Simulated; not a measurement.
# EuZn2Sb2: the cost of one run

Program: an electronic-structure code. Level of theory: DFT PBE+U (U_eff = 6 eV on Eu 4f), scalar-relativistic, plane waves, PAW. These are calculated values, not measurements.

### 1 The starting structure

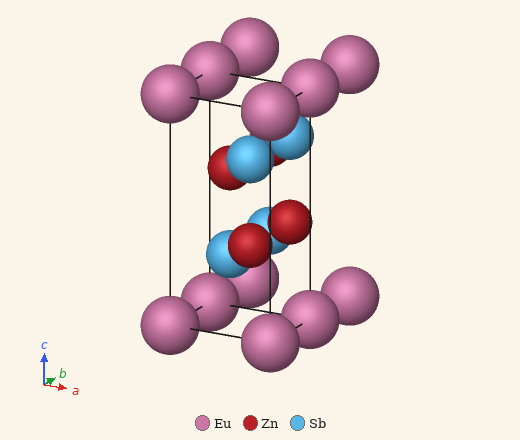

Start, viewed slightly off an axis; europium pink, zinc red, antimony blue. 1×2×1 cells are drawn. Atoms on the faces are drawn again on the opposite ones.

Coordinates:

```cif
data_structure
_symmetry_space_group_name_H-M 'P-3m1'
_symmetry_Int_Tables_number 164
_cell_length_a 4.6004
_cell_length_b 4.6004
_cell_length_c 7.4933
_cell_angle_alpha 90.000
_cell_angle_beta 90.000
_cell_angle_gamma 120.000
_cell_volume 137.34
loop_
_atom_site_label
_atom_site_type_symbol
_atom_site_symmetry_multiplicity
_atom_site_Wyckoff_symbol
_atom_site_fract_x
_atom_site_fract_y
_atom_site_fract_z
_atom_site_occupancy
Eu1 Eu 1 a 0.00000 0.00000 0.00000 1
Zn1 Zn 2 d 0.66667 0.33333 0.36182 1
Sb1 Sb 2 d 0.66667 0.33333 0.73425 1
```

An earlier run at PBE+U (U_eff = 6 eV on Eu 4f) left this cell at 27.468 Å³/atom and -0.01 GPa (4×4×2 mesh).

### 2 Ferromagnetic, larger cell

Input file input.yaml:

```yaml
crystal:
  lattice:
    - [4.6004131439, 0.0, 0.0]
    - [-2.3002065719, 3.9840746505, 0.0]
    - [0.0, 0.0, 14.986696378]
  atoms:
    - { symbol: Eu, position: [0.0, 0.0, 0.0], spin: 7.0 }
    - { symbol: Zn, position: [0.6666666667, 0.3333333333, 0.1809109198] }
    - { symbol: Zn, position: [0.3333333333, 0.6666666667, 0.3190890802] }
    - { symbol: Sb, position: [0.6666666667, 0.3333333333, 0.367124255] }
    - { symbol: Sb, position: [0.3333333333, 0.6666666667, 0.132875745] }
    - { symbol: Eu, position: [0.0, 0.0, 0.5], spin: 7.0 }
    - { symbol: Zn, position: [0.6666666667, 0.3333333333, 0.6809109198] }
    - { symbol: Zn, position: [0.3333333333, 0.6666666667, 0.8190890802] }
    - { symbol: Sb, position: [0.6666666667, 0.3333333333, 0.867124255] }
    - { symbol: Sb, position: [0.3333333333, 0.6666666667, 0.632875745] }
basis:
  ecutwfc: 300
  ecutrho_ratio: 4
kpoints:
  mp_grid: { grid: [4, 4, 1] }
hamiltonian:
  xc: pbe
  hubbard: { sites: [{ species: Eu, l: f, u_eff: 6.0 }] }
scf:
  occupations: { method: gaussian, width: 0.05 }
output:
  forces: true
  stress: true
  eigenvalues: true
  populations: true
  hubbard: { sites: [{ species: Eu, l: f }] }
magnetization:
  spin_polarized: true
```

Run with:

```bash
dft run input.yaml --threads 4 --pin off --max-ram 10240MiB --backend cpu --events-out ev --progress --plain --runs-dir out
```

**Question.** How long does this run take on 4 threads of Arm Neoverse V1, shared host, and how much memory does it need?

About 11 s, with a peak of 0.73 GiB.
